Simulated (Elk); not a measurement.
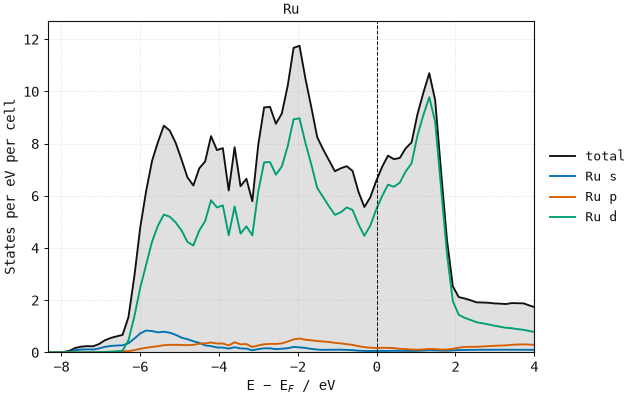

Density of states. Energies are counted from the Fermi level. The partial curves are projected inside the muffin-tin spheres; the rest of the total lies in parts that aren't drawn and between the spheres.

System: a slab of Ru, 6 atoms in the cell, the (0 0 1) slab of Ru, cut from the database cell, not relaxed.

```cif
data_structure
_symmetry_space_group_name_H-M 'P 1'
_symmetry_Int_Tables_number 1
_cell_length_a 2.7058
_cell_length_b 2.7058
_cell_length_c 25.7048
_cell_angle_alpha 90.000
_cell_angle_beta 90.000
_cell_angle_gamma 120.000
_cell_volume 162.98
loop_
_atom_site_label
_atom_site_type_symbol
_atom_site_fract_x
_atom_site_fract_y
_atom_site_fract_z
_atom_site_occupancy
Ru1 Ru 0.66667 0.33333 0.29177 1
Ru2 Ru 0.33333 0.66667 0.37506 1
Ru3 Ru 0.66667 0.33333 0.45835 1
Ru4 Ru 0.33333 0.66667 0.54165 1
Ru5 Ru 0.66667 0.33333 0.62494 1
Ru6 Ru 0.33333 0.66667 0.70823 1
```

Method: LDA, all-electron APW+lo, no spin polarisation, no spin-orbit coupling, 9×9×1 k mesh in the self-consistent step, Fermi-Dirac smearing of 0.05 eV (Elk 11.2.3 (patched build)).

> Metal or insulator, and how many states lie at the Fermi level?

It is a metal. The density of states at the Fermi level is about 6.5 per eV and cell (mean within 0.25 eV), or 1.1 per atom.

> Which states dominate at the Fermi level?

By projected weight, the states within 0.3 eV of the Fermi level are Ru d almost alone (inside the spheres).

The density of states comes from the program's own step for it, whose mesh and broadening can differ from those of the self-consistent step. Levels beside a vacuum are less certain in this program. The k mesh is thin for a metal, so its Fermi level is uncertain by some hundredths of an eV.

Timing: the Elk run behind this (6 atoms in its input) took 64 s of wall time on 8 threads of Arm Neoverse V2. The command was `OMP_NUM_THREADS=8 elk`. The host was shared, so the time is rough.
